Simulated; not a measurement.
# ScAu2: single-point calculation

- system: ScAu2 (3 atoms in the cell)
- method: DFT PBEsol, scalar-relativistic, plane waves, PAW, no spin polarisation

The structure derives from a Materials Project entry. Figures and captions count atoms from 1; the log counts them from 0 in places.

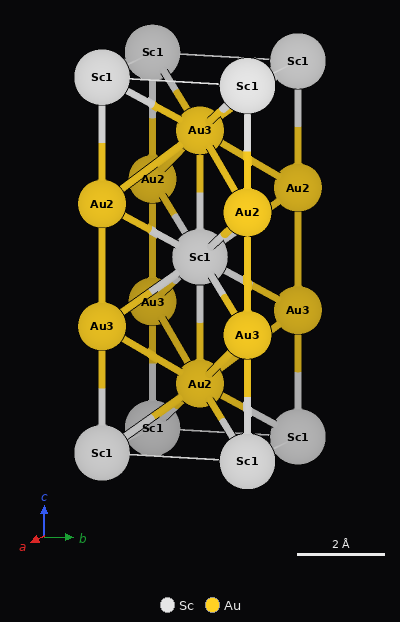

Figure 1. The input geometry (ball-and-stick view of the cell 2 times as large as that of the calculation, set on its symmetry axes, seen slightly off an axis; atoms are numbered from 1 in the order of the input). Near neighbours in the crystal (not all of them lie inside the picture): Sc has 10 Au at 2.89 to 2.96 Å; Au has 5 Au at 2.86 to 2.93 Å and 5 Sc at 2.89 to 2.96 Å.

The input:
```yaml
crystal:
  lattice:
    - [0.0, -3.5441872544, 0.0]
    - [3.5441872544, 0.0, 0.0]
    - [-1.7720936272, 1.7720936272, 4.388505034]
  atoms:
    - { symbol: Sc, position: [0.0, 0.0, 0.0] }
    - { symbol: Au, position: [0.66310853, 0.66310853, 0.32621706] }
    - { symbol: Au, position: [0.33689147, 0.33689147, 0.67378294] }
basis:
  ecutwfc: 420
  fft_grid_basis: typed
kpoints:
  mp_grid: { grid: [10, 10, 10] }
hamiltonian:
  xc: pbesol
  pseudopotentials: { kind: paw }
scf:
  occupations: { method: gaussian, width: 0.05 }
output:
  forces: true
  stress: true
  eigenvalues: true
  bader: true
  write_density: true
  volumetric_format: npy
```

Machine: 1 thread of Arm Neoverse N1, 98 GiB of memory available, shared host.

Run as:
```bash
dft run input.yaml --threads 1 --pin off --max-ram 2560MiB --backend cpu --events-out ev --progress --plain --runs-dir out
```

What the program printed:
```
Engine: dft, aarch64-unknown-linux-gnu
Pseudopotentials: kind: paw
Pseudopotential: Sc, paw, valence charge 11, recommended cutoff 420 eV (normal), Sc.paw
Pseudopotential: Au, paw, valence charge 19, recommended cutoff 420 eV (normal), Au.paw
Functional definition: PBEsol
  exchange = pbesol_x
  correlation = pbesol_c
Crystal: 3 atoms, lattice volume = 55.125 Å³
Basis set: ecut = 420 eV, 1079 PW (Γ), exchange–correlation on 48×48×72 points (8 copies of the dense FFT grid, shifted against one another)
Bands: 30, of which v1, the nominal top of the filled ones, is band 25 counted from 1 (24 counted from 0)
Symmetry: 16 space group operations
Space group: I4/mmm (ITA 139), of the structure as read, at distance tolerance 3.8e-5 Å
k-points: 102 of 1000
Non-local potential: Sc, projectors of the file, l = 0: 3, l = 1: 2, l = 2: 3, l = 3: 1
Non-local potential: Au, projectors of the file, l = 0: 3, l = 1: 2, l = 2: 2, l = 3: 1
PAW form: soft (Blöchl's): semilocal exchange-correlation on the pseudo side does not see the compensation charge
PAW frozen core: Sc, regenerated for the run's functional, and the local potential with it (the file was generated under x = pbe(κ = 0.804, μ = 0.2195149727645171), c = pbe(β = 0.06672455060314922))
PAW frozen core: Au, regenerated for the run's functional, and the local potential with it (the file was generated under x = pbe(κ = 0.804, μ = 0.2195149727645171), c = pbe(β = 0.06672455060314922))
PAW one-centre angular grid: Sc, 590 points (default); XC on 64 Gauss nodes
PAW one-centre angular grid: Au, 590 points (default); XC on 64 Gauss nodes
Initial density: superposition of atomic densities (neutral atoms: chi_scale 0, normalization atom), corrected by the library's trained network
Initial wavefunctions: pseudopotential atomic-orbital guess
Functional: x = pbesol(κ = 0.804, μ = 0.12345679012345678), c = pbesol(β = 0.046)
SCF iter   1: F=—  HF=-28128.113671 eV  |F-HF|=—  |Δ(HF+E_count)|=         —  Δρ=5.41e-3  dr2=1.48e-2  ethr=1.77e-3  ⟨swp⟩=4.3  Hψ=10027  notcnv=0
preconditioner: auto → Kerker (q_TF=auto, 2.675 Å⁻¹)  [metal: Δε(μ)=0.016 eV  Ē_g=6.730 eV  σ=0.050 eV  W_gap=0.18  n_scr=14 (ndim 8)  ℏωp=25.0 eV  f_vac=0.000  D(μ)=1.51/eV (n_scr^D=10)]
SCF iter   2: F=—  HF=-28128.110939 eV  |F-HF|=—  |Δ(HF+E_count)|=   2.73e-3  Δρ=2.39e-3  dr2=2.77e-3  ethr=3.02e-5  ⟨swp⟩=3.0  Hψ=5953  notcnv=0  defer=108
SCF iter   3: F=—  HF=-28128.110095 eV  |F-HF|=—  |Δ(HF+E_count)|=   8.44e-4  Δρ=5.71e-4  dr2=1.42e-4  ethr=5.65e-6  ⟨swp⟩=2.0  Hψ=5066  notcnv=0  defer=108
SCF iter   4: F=—  HF=-28128.110093 eV  |F-HF|=—  |Δ(HF+E_count)|=   2.28e-6  Δρ=1.92e-4  dr2=1.67e-5  ethr=2.90e-7  ⟨swp⟩=2.0  Hψ=4111  notcnv=0  defer=108
SCF iter   5: F=—  HF=-28128.110083 eV  |F-HF|=—  |Δ(HF+E_count)|=   1.00e-5  Δρ=5.37e-5  dr2=1.96e-6  ethr=3.41e-8  ⟨swp⟩=2.5  Hψ=4932  notcnv=0  defer=108
SCF iter   6: F=—  HF=-28128.110083 eV  |F-HF|=—  |Δ(HF+E_count)|=   1.74e-7  Δρ=1.55e-5  dr2=1.63e-7  ethr=4.00e-9  ⟨swp⟩=2.5  Hψ=4462  notcnv=0  defer=108
SCF iter   7: F=-28128.110083 eV  HF=-28128.110083 eV  |F-HF|=2.67e-9  |Δ(HF+E_count)|=   2.90e-8  Δρ=2.94e-6  dr2=5.81e-9  ethr=2.04e-10  ⟨swp⟩=7.3  Hψ=11013  notcnv=0
SCF 1 converged in 7 iterations: F = -28128.110083 eV  dr2 = 5.81e-9
  greatest PAW one-centre occupation: 1.001 electrons in one spin orbital (limit 2), on the Au atom at site 2 (counted from 0), in its partial waves of l = 0
SCF converged after 7 iterations
Free energy (F): -28128.110083 eV
Harris-Foulkes:  -28128.110083 eV  (|F-HF|=2.67e-9)
Internal energy: -28128.108069 eV  (E = F + TS)
E sigma→0 (E₀):  -28128.109076 eV
Entropy (-TS):   -0.002014 eV (-0.671 meV/atom)
Fermi energy:    17.012363 eV
--- Per-component energies (eV) ---
  E_band       = -653.759953
  E_kinetic    = 1470.191105
  E_local      = -4637.713988  (includes V_loc(G=0)·N_el)
  E_nonlocal   = 232.251065
  E_hartree    = 1901.081664
  E_xc         = -558.904079
  E_vxc        = -680.933605  (∫ρ·V_xc dr)
  E_paw        = -20060.577005  (= ΣΔE_a)
  E_vpaw       = -839.716632  (= ΣTr[D̂ρ^β])
  E_aug_tail   = 0.002733  (compensation charges beyond the density's cutoff)
  E_ewald      = -6475.187545
  E_core_change = 0.747983  (= ΣΔE_core)
  E_smearing   = -0.002014  (= −TS)
  E_closure    = -0.000000  (closes the sum)
  Σ components = -28128.110083   (vs F -28128.110083, Δ=0.00e0)
--- Forces (eV/Å), atoms counted from 1 ---
  atom   1  Sc     0.00000000    -0.00000000     0.00000000
  atom   2  Au     0.00000000     0.00000000     0.02926607
  atom   3  Au     0.00000000     0.00000000    -0.02926607
  max |Σ_I F_I| component: 3.47e-18 eV/Å
--- Stress (GPa, compression-positive) ---
       -3.588369       0.000000       0.000000
        0.000000      -3.588369       0.000000
        0.000000       0.000000      -4.355625
  P = ⅓ Tr σ = -3.8441 GPa (-38.441 kbar)
--- Band table (eV; the first three rows and the last of 102) ---
  k-point 0: bands = ["-88.9221", "-88.9138", "-40.3619", "-40.2974", "-40.2974", "-40.2603", "-40.2448", "-40.2448", "-32.5389", "-11.2503", "-11.2194", "-11.2194", "8.3473", "11.2979", "11.7617", "11.9995", "12.0926", "12.4572", "12.6445", "12.6445", "12.7627", "12.7627", "13.8626", "16.2298", "18.2140", "18.3563", "18.3563", "19.4176", "19.8013", "22.7427"]
  k-point 1: bands = ["-88.9219", "-88.9140", "-40.3596", "-40.2980", "-40.2980", "-40.2627", "-40.2442", "-40.2442", "-32.5387", "-11.2511", "-11.2193", "-11.2193", "8.4455", "11.2375", "11.5888", "12.0196", "12.1912", "12.4580", "12.4580", "12.5364", "12.9590", "12.9590", "13.8314", "15.8838", "18.2044", "18.4088", "18.4088", "19.6839", "19.8121", "22.8368"]
  k-point 2: bands = ["-88.9215", "-88.9144", "-40.3530", "-40.2995", "-40.2995", "-40.2695", "-40.2427", "-40.2427", "-32.5383", "-11.2533", "-11.2190", "-11.2190", "8.7301", "11.1061", "11.2970", "12.0755", "12.2459", "12.2594", "12.2594", "12.7177", "13.1795", "13.1795", "13.7468", "15.2217", "18.1788", "18.5764", "18.5764", "19.8398", "19.9664", "23.3644"]
  k-point 101: bands = ["-88.9189", "-88.9166", "-40.3414", "-40.3164", "-40.3146", "-40.2785", "-40.2425", "-40.2407", "-32.5242", "-11.3094", "-11.3089", "-11.2338", "10.7504", "11.1636", "11.4766", "11.6115", "12.4231", "12.6381", "12.8778", "13.5209", "13.6099", "13.6304", "14.6064", "15.9636", "15.9960", "17.8744", "19.5328", "20.1970", "20.2271", "20.3578"]
--- Bader charges: 3 sites ---
  site symbol  charge [e]  shift [e]
     0     Sc      1.6137     0.0004
     1     Au     -0.8070     0.0002
     2     Au     -0.8067     0.0002
  estimated error of the sums over rays = 4.6e-4 e
```

Key numbers:

| quantity | value |
| --- | --- |
| outcome | converged |
| space group (tolerance 0.01 Å) | I4/mmm (139) |
| electrons treated | 49 |
| free energy | −28128.1101 eV |
| Fermi energy | 17.012 eV |
| gap on the k-point mesh | none (metallic) |
| pressure | −3.84 GPa |
| largest force (length of the vector) | 0.029 eV/Å |
| wall time | 45 s |
| peak memory | 0.4 GiB |

Remarks:

Spin–orbit coupling is left out, which matters for Au.
